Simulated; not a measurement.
Ti$_{4}$Al$_{4}$S: single-point calculation

- system: Ti$_{4}$Al$_{4}$S (slab, 9 atoms in the cell)
- method: DFT PBEsol, scalar-relativistic, plane waves, PAW, no spin polarisation

The structure derives from an entry of the Crystallography Open Database. It belongs to a series of runs on one base structure; here: S lifted by +0.30 A from its best place. Figures and captions count atoms from 1; the log counts them from 0 in places.

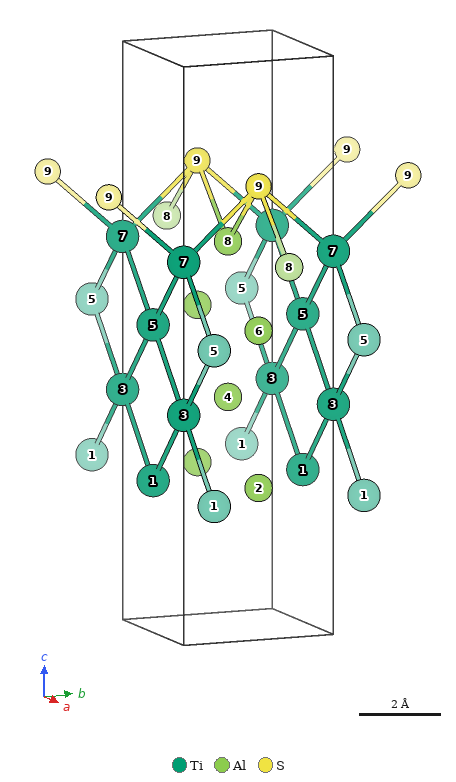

The structure (ball-and-stick view of the cell of the calculation, with the vacuum cut short, seen slightly off an axis; neighbours outside the cell are drawn fainter; atoms are numbered from 1 in the order of the input).

## Input file
```yaml
crystal:
  lattice:
    - [3.952951199, 0.0, 0.0]
    - [0.0, 4.0387404748, 0.0]
    - [0.0, 0.0, 24.9294267986]
  atoms:
    - { symbol: Ti, position: [0.5, 0.0, 0.3409625126] }
    - { symbol: Al, position: [0.0, 0.5, 0.3409625126] }
    - { symbol: Ti, position: [0.0, 0.0, 0.4202453463] }
    - { symbol: Al, position: [0.5, 0.5, 0.4202453463] }
    - { symbol: Ti, position: [0.5, 0.0, 0.4989077277] }
    - { symbol: Al, position: [0.0, 0.5, 0.5005150143] }
    - { symbol: Ti, position: [0.0, 0.0, 0.5755352546] }
    - { symbol: Al, position: [0.5, 0.5, 0.5780257623] }
    - { symbol: S, position: [1.0, 0.5, 0.6469946512] }
basis:
  ecutwfc: 420
kpoints:
  mp_grid: { grid: [7, 7, 1] }
hamiltonian:
  xc: pbesol
scf:
  occupations: { method: gaussian, width: 0.1 }
output:
  forces: true
  stress: true
  eigenvalues: true
  write_density: true
  write_potential: true
  elf: true
  volumetric_format: npy
efield:
  axis: 3
  dipole_correction: true
  ramp_width: 0.04
```

Command:
```bash
dft run input.yaml --threads 1 --pin off --max-ram 2560MiB --backend cpu --events-out ev --progress --plain --runs-dir out
```

## Output
```
Engine: dft, x86_64-unknown-linux-gnu
Pseudopotentials: kind: paw
Pseudopotential: Ti, paw, valence charge 12, recommended cutoff 420 eV (normal), Ti.paw
Pseudopotential: Al, paw, valence charge 3, recommended cutoff 420 eV (normal), Al.paw
Pseudopotential: S, paw, valence charge 6, recommended cutoff 420 eV (normal), S.paw
Functional definition: PBEsol
  exchange = pbesol_x
  correlation = pbesol_c
Crystal: 9 atoms, lattice volume = 397.997 Å³
Basis set: ecut = 420 eV, 7815 PW (Γ), exchange–correlation on 54×54×360 points (8 copies of the dense FFT grid, shifted against one another)
Bands: 42, of which v1, the nominal top of the filled ones, is band 33 counted from 1 (32 counted from 0)
Symmetry: 4 space group operations
Space group: Pmm2 (ITA 25), of the structure as read, at distance tolerance 7.4e-5 Å
k-points: 16 of 49
Non-local potential: Ti, projectors of the file, l = 0: 3, l = 1: 2, l = 2: 3, l = 3: 1
Non-local potential: Al, projectors of the file, l = 0: 2, l = 1: 2, l = 2: 1
Non-local potential: S, projectors of the file, l = 0: 2, l = 1: 2, l = 2: 2
PAW form: soft (Blöchl's): semilocal exchange-correlation on the pseudo side does not see the compensation charge
PAW frozen core: Ti, regenerated for the run's functional, and the local potential with it (the file was generated under x = pbe(κ = 0.804, μ = 0.2195149727645171), c = pbe(β = 0.06672455060314922))
PAW frozen core: Al, regenerated for the run's functional, and the local potential with it (the file was generated under x = pbe(κ = 0.804, μ = 0.2195149727645171), c = pbe(β = 0.06672455060314922))
PAW frozen core: S, regenerated for the run's functional, and the local potential with it (the file was generated under x = pbe(κ = 0.804, μ = 0.2195149727645171), c = pbe(β = 0.06672455060314922))
PAW one-centre angular grid: Ti, 590 points (default); XC on 64 Gauss nodes
PAW one-centre angular grid: Al, 110 points (default); XC on 64 Gauss nodes
PAW one-centre angular grid: S, 110 points (default); XC on 64 Gauss nodes
Initial density: superposition of atomic densities (neutral atoms: chi_scale 0, normalization atom), corrected by the library's trained network
Initial wavefunctions: pseudopotential atomic-orbital guess
Functional: x = pbesol(κ = 0.804, μ = 0.12345679012345678), c = pbesol(β = 0.046)
SCF iter   1: F=—  HF=-12880.959851 eV  |F-HF|=—  |Δ(HF+E_count)|=         —  Δρ=5.54e-3  dr2=1.04e0  ethr=1.77e-3  p=-0.123 e·Å  D=-5.60e-2 V/Å  ΔV_dip=1.40 eV  dr2_dipole=2.17e-1  V_vac-E_F(+/−)=5.73/4.34 eV  ⟨swp⟩=7.9  Hψ=3166  notcnv=0
efield: sawtooth ramp at fractional position 0.9740 (placed from the atoms, in the widest stretch of the axis that holds none; the zero of the levels goes with the place), width 0.0400; the density the first Hamiltonian is built on has a dipole p = -0.123 e·Å; the dipole correction subtracts the counter field D = -5.60e-2 V/Å, which shifts the + side's vacuum level by +1.40 eV against the − side's; the planar-averaged density in the ramp window peaks in size at 6.4e-6 e/Å³
preconditioner: auto → LDOS  [metal: Δε(μ)=0.074 eV  Ē_g=4.399 eV  σ=0.100 eV  W_gap=0.39  n_scr=56 (ndim 8)  ℏωp=10.9 eV  f_vac=0.553  D(μ)=5.59/eV (n_scr^D=20)  β→1.0]
SCF iter   2: F=—  HF=-12880.942429 eV  |F-HF|=—  |Δ(HF+E_count)|=   1.74e-2  Δρ=4.43e-3  dr2=6.81e-1  ethr=1.58e-3  p=-0.082 e·Å  D=-3.74e-2 V/Å  ΔV_dip=0.93 eV  dr2_dipole=1.92e-1  V_vac-E_F(+/−)=5.09/4.15 eV  ⟨swp⟩=2.0  Hψ=900  notcnv=0  defer=40
SCF iter   3: F=—  HF=-12880.917350 eV  |F-HF|=—  |Δ(HF+E_count)|=   2.51e-2  Δρ=6.53e-4  dr2=3.24e-3  ethr=1.03e-3  p=-0.109 e·Å  D=-4.94e-2 V/Å  ΔV_dip=1.23 eV  dr2_dipole=1.47e-6  V_vac-E_F(+/−)=5.38/4.15 eV  ⟨swp⟩=2.1  Hψ=703  notcnv=0  defer=41
SCF iter   4: F=—  HF=-12880.918494 eV  |F-HF|=—  |Δ(HF+E_count)|=   1.14e-3  Δρ=3.36e-4  dr2=1.76e-3  ethr=4.91e-6  p=-0.113 e·Å  D=-5.12e-2 V/Å  ΔV_dip=1.28 eV  dr2_dipole=1.01e-4  V_vac-E_F(+/−)=5.40/4.13 eV  ⟨swp⟩=3.2  Hψ=1335  notcnv=0  defer=38
SCF iter   5: F=—  HF=-12880.918320 eV  |F-HF|=—  |Δ(HF+E_count)|=   1.74e-4  Δρ=8.75e-5  dr2=1.19e-4  ethr=2.67e-6  p=-0.111 e·Å  D=-5.04e-2 V/Å  ΔV_dip=1.26 eV  dr2_dipole=1.60e-7  V_vac-E_F(+/−)=5.38/4.12 eV  ⟨swp⟩=2.0  Hψ=794  notcnv=0  defer=38
SCF iter   6: F=—  HF=-12880.918333 eV  |F-HF|=—  |Δ(HF+E_count)|=   1.36e-5  Δρ=3.81e-5  dr2=2.79e-5  ethr=1.80e-7  p=-0.111 e·Å  D=-5.05e-2 V/Å  ΔV_dip=1.26 eV  dr2_dipole=2.14e-6  V_vac-E_F(+/−)=5.37/4.11 eV  ⟨swp⟩=2.0  Hψ=912  notcnv=0  defer=38
SCF iter   7: F=—  HF=-12880.918640 eV  |F-HF|=—  |Δ(HF+E_count)|=   3.07e-4  Δρ=1.08e-5  dr2=2.81e-6  ethr=4.23e-8  p=-0.111 e·Å  D=-5.06e-2 V/Å  ΔV_dip=1.26 eV  dr2_dipole=8.53e-7  V_vac-E_F(+/−)=5.37/4.11 eV  ⟨swp⟩=2.0  Hψ=765  notcnv=0  defer=38
SCF iter   8: F=-12880.918640 eV  HF=-12880.918640 eV  |F-HF|=1.33e-8  |Δ(HF+E_count)|=   3.29e-7  Δρ=2.71e-6  dr2=7.20e-8  ethr=1.52e-10  p=-0.111 e·Å  D=-5.07e-2 V/Å  ΔV_dip=1.26 eV  dr2_dipole=1.13e-9  V_vac-E_F(+/−)=5.37/4.11 eV  ⟨swp⟩=20.1  Hψ=6195  notcnv=0
SCF 1 converged in 8 iterations: F = -12880.918640 eV  dr2 = 7.20e-8
  greatest PAW one-centre occupation: 0.999 electrons in one spin orbital (limit 2), on the Ti atom at site 2 (counted from 0), in its partial waves of l = 0
WARN: The output density's exchange-correlation potential varies sharply where the density is thin. Do not read a vacuum level from v_tot or v_xc, or from such a field of the output density. On a cell that repeats whose density bears no net charge and no dipole along the vacuum's axis use v_es (v_loc + v_h of the components); under efield.dipole_correction with no amplitude use v_es + v_field, which holds any external_charges[].barrier, or the levels of the report's work_function block, which leave it out; under a non-zero efield.amplitude the vacuum is tilted and has no level; on a cell that repeats and bears such a dipole with no correction it is tilted too, and efield.dipole_correction with no amplitude gives each side of its ramp a level where efield: is served; in a cell that repeats whose density bears a net charge (total_charge, or a fill off its count) it is curved and has none; of a slab under crystal.periodic whose density bears no net charge use v_es, which has a level on each side, short of where the two are joined; of another it falls or rises all the way out and has none; of a slab beside external_charges read slab_vacuum_level instead, which it has where they leave it neutral. The grid or the basis barely resolves most such structure, and the values can differ between equally converged runs; as a rule a tighter scf.convergence.dr2_threshold does not remove it. Where the density itself ripples (under the LDA too) a higher basis.ecutwfc lessens it. The files hold the spikes' plane waves up to the density's cutoff. Files: v_tot_of_output_density and the like, and their columns of v_z.tsv (output.write_potential); v_xc_of_output_density and the like, and their columns of v_comp_z.tsv (output.write_potential_components). Measured: with its Gaussian average of σ = 0.25 Å subtracted twice, the exchange-correlation potential is over 0.1 eV at 8 of the grid points where the equally averaged density (valence and model cores) is under 1e-3 e/Å³, and 0.156 eV at the most among them, at an averaged density of 8.7e-4 e/Å³. The input density's (outcome.potential() and, of a run that writes arrays, v_tot and v_xc) is over 0.1 eV, so measured, at 28 points of its own thin density, 0.156 eV at the most. See output.write_potential in the manual, Limitations
SCF converged after 8 iterations
Free energy (F): -12880.918640 eV
Harris-Foulkes:  -12880.918640 eV  (|F-HF|=1.33e-8)
Internal energy: -12880.886762 eV  (E = F + TS)
E sigma→0 (E₀):  -12880.902701 eV
Entropy (-TS):   -0.031878 eV (-3.542 meV/atom)
Fermi energy:    0.938862 eV
Dipole field:    D = -0.050689 V/Å  (p = -0.111489 e·Å, saw-weighted, corrected)
Work function:   Φ+ = 5.3742 eV   Φ− = 4.1106 eV
Levels:          The Fermi level and band energies are counted from a zero that moves with the ramp; work functions are not
--- Per-component energies (eV) ---
  E_band       = -1289.932280
  E_kinetic    = 1284.174579
  E_local      = -47833.353836  (includes V_loc(G=0)·N_el)
  E_nonlocal   = 111.222137
  E_hartree    = 23269.859697
  E_xc         = -637.910329
  E_vxc        = -686.464494  (∫ρ·V_xc dr)
  E_paw        = -6494.922207  (= ΣΔE_a)
  E_vpaw       = -703.754599  (= ΣTr[D̂ρ^β])
  E_aug_tail   = 0.000461  (compensation charges beyond the density's cutoff)
  E_efield     = 0.002826  (sawtooth field / dipole correction)
  E_vefield    = -1.477316  (∫n·V_field dr)
  E_ewald      = 17419.343867
  E_core_change = 0.696043  (= ΣΔE_core)
  E_smearing   = -0.031878  (= −TS)
  E_closure    = 0.000000  (closes the sum)
  Σ components = -12880.918640   (vs F -12880.918640, Δ=0.00e0)
--- Forces (eV/Å), atoms counted from 1 ---
  atom   1  Ti     0.00000000     0.00000000     0.37650668
  atom   2  Al    -0.00000000     0.00000000    -0.00244878
  atom   3  Ti    -0.00000000     0.00000000    -0.05533635
  atom   4  Al    -0.00000000     0.00000000    -0.39816130
  atom   5  Ti     0.00000000     0.00000000     0.43088851
  atom   6  Al    -0.00000000     0.00000000    -0.58558719
  atom   7  Ti     0.00000000     0.00000000     1.63231371
  atom   8  Al     0.00000000     0.00000000     0.84440252
  atom   9  S     -0.00000000     0.00000000    -2.24259447
  max |Σ_I F_I| component: 1.67e-5 eV/Å
--- Stress (GPa, compression-positive) ---
       -2.451698      -0.000000      -0.000000
       -0.000000      -1.953220      -0.000000
       -0.000000      -0.000000      -1.651521
  P = ⅓ Tr σ = -2.0188 GPa (-20.188 kbar)
--- Band table (eV; the first three rows and the last of 16) ---
  k-point 0: bands = ["-55.9095", "-55.7181", "-55.2566", "-55.1748", "-32.3641", "-32.3246", "-32.2295", "-32.1876", "-32.0443", "-32.0404", "-31.7765", "-31.7096", "-31.6500", "-31.6479", "-31.4144", "-31.4137", "-11.8070", "-7.6820", "-6.2846", "-4.3745", "-2.7058", "-1.6755", "-1.5809", "-1.4730", "-0.6790", "-0.3964", "0.0113", "0.0908", "0.1866", "0.2609", "0.5087", "0.5087", "0.5209", "0.6906", "0.8047", "1.3250", "1.4507", "2.0695", "2.1409", "2.4154", "2.6659", "2.7636"]
  k-point 1: bands = ["-55.9094", "-55.7180", "-55.2565", "-55.1747", "-32.3673", "-32.3243", "-32.2293", "-32.1873", "-32.0469", "-32.0402", "-31.7797", "-31.7122", "-31.6498", "-31.6476", "-31.4143", "-31.4135", "-11.7663", "-7.5072", "-6.1405", "-4.2529", "-2.6020", "-2.0297", "-1.6276", "-1.4297", "-1.3053", "-0.7864", "-0.4198", "-0.0702", "0.1376", "0.2590", "0.4360", "0.6079", "0.6646", "1.0714", "1.2605", "1.5397", "1.5652", "2.0324", "2.1162", "2.3929", "2.7322", "2.8050"]
  k-point 2: bands = ["-55.9091", "-55.7178", "-55.2562", "-55.1745", "-32.3745", "-32.3234", "-32.2288", "-32.1868", "-32.0528", "-32.0398", "-31.7869", "-31.7179", "-31.6493", "-31.6468", "-31.4139", "-31.4130", "-11.6730", "-7.0233", "-5.7492", "-3.9357", "-2.9206", "-2.3601", "-2.2937", "-1.7551", "-1.5392", "-1.2258", "-0.8563", "-0.5679", "-0.0220", "0.2425", "0.3584", "1.1208", "1.1510", "1.1816", "1.4892", "1.6451", "1.7835", "2.2108", "2.2554", "2.6249", "2.7812", "2.8479"]
  k-point 15: bands = ["-55.9063", "-55.7150", "-55.2400", "-55.1933", "-32.3761", "-32.3375", "-32.2424", "-32.2102", "-32.0659", "-32.0520", "-31.7693", "-31.7475", "-31.6790", "-31.6549", "-31.3855", "-31.3751", "-11.3043", "-5.2439", "-4.6587", "-4.3130", "-3.6581", "-2.5662", "-2.4200", "-2.1798", "-1.8516", "-1.1928", "-1.0779", "-0.7389", "-0.4640", "-0.2014", "0.4258", "0.6395", "0.8526", "1.0655", "1.3171", "1.5540", "1.8658", "1.9977", "2.3385", "2.4327", "2.5927", "2.6819"]
```

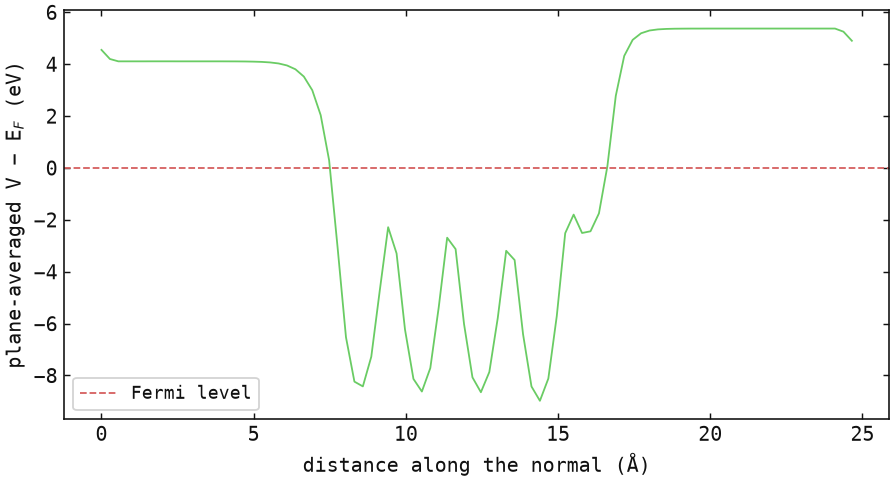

Plane average of the electrostatic potential energy of an electron across the cell, from the Fermi level. The vacuum level lies 5.37 eV above the Fermi level on the upper side and 4.11 eV on the lower.

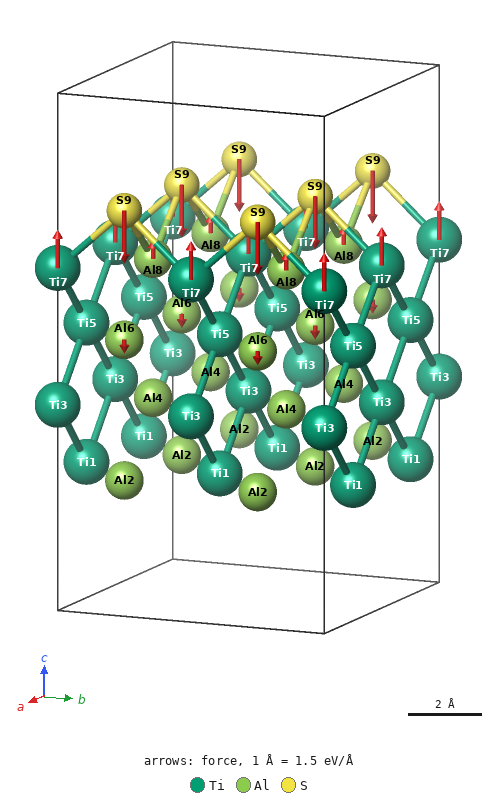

Forces on the atoms as red arrows (ball-and-stick view of the 2 × 2 repeat of the cell, with the vacuum cut short, seen slightly off an axis; atoms are numbered from 1 in the order of the input); the smallest are left out. The largest act on S9 (2.24 eV/Å); Ti7 (1.63 eV/Å); Al8 (0.84 eV/Å). The geometry is not a stationary point of this energy.

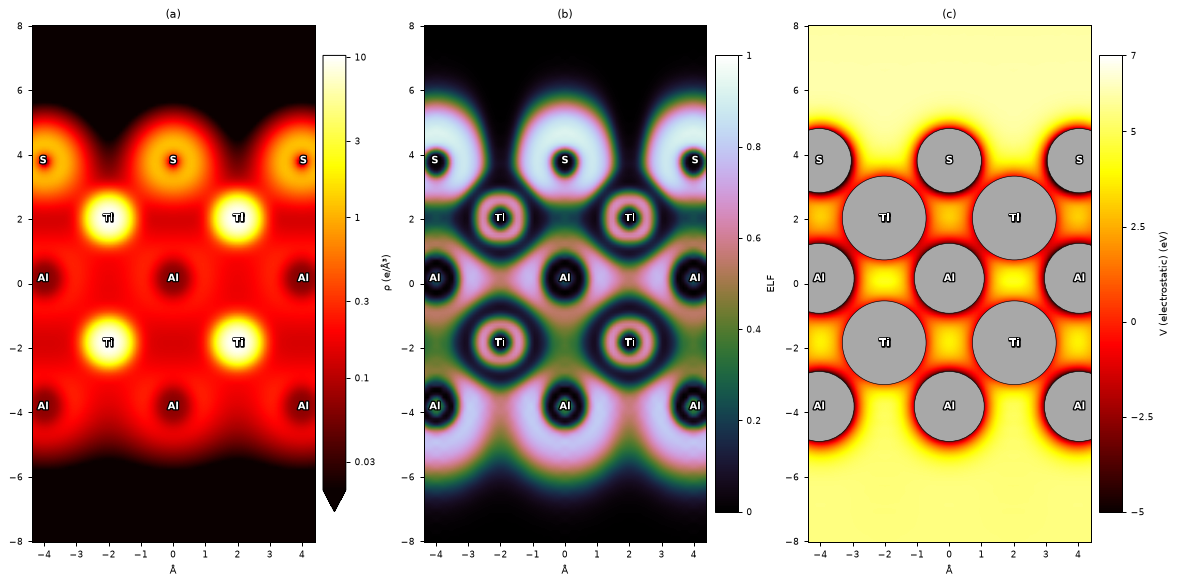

(a) valence charge density (pseudo); (b) ELF; (c) electrostatic potential (local pseudopotential plus Hartree) felt by an electron on the (100) plane of the calculation cell, a cut from vacuum to vacuum. Grey discs, where drawn, cover atomic cores. The section cuts through Al, Ti and S sites. Ti–S (2.69 Å): ρ at the midpoint is about 0.3 e/Å³; the ELF is about 0.50 at the midpoint (no shared pair; the contact is polar). The density dies away to nearly zero in the vacuum. The strong features right at Ti lie inside the PAW spheres (semicore, d or f shells) and say nothing about bonding. In a PAW calculation such maps are meaningful between the atoms, not at the nuclei.

## Results in brief

| quantity | value |
| --- | --- |
| outcome | converged |
| electrons treated | 66 |
| free energy | −12880.9186 eV |
| work function, top face | 5.37 eV |
| work function, bottom face | 4.11 eV |
| Fermi energy | 0.939 eV |
| gap on the k-point mesh | none (metallic) |
| work function (upper face) | 5.37 eV |
| largest force (length of the vector) | 2.243 eV/Å |
| hardware | 1 thread of AMD EPYC (Zen 3), 32 GiB of memory available, shared host |
| wall time | 28 s |
| peak memory | 0.65 GiB |

## Remarks

The program warns: the exchange-correlation potential is rough where the density is thin.
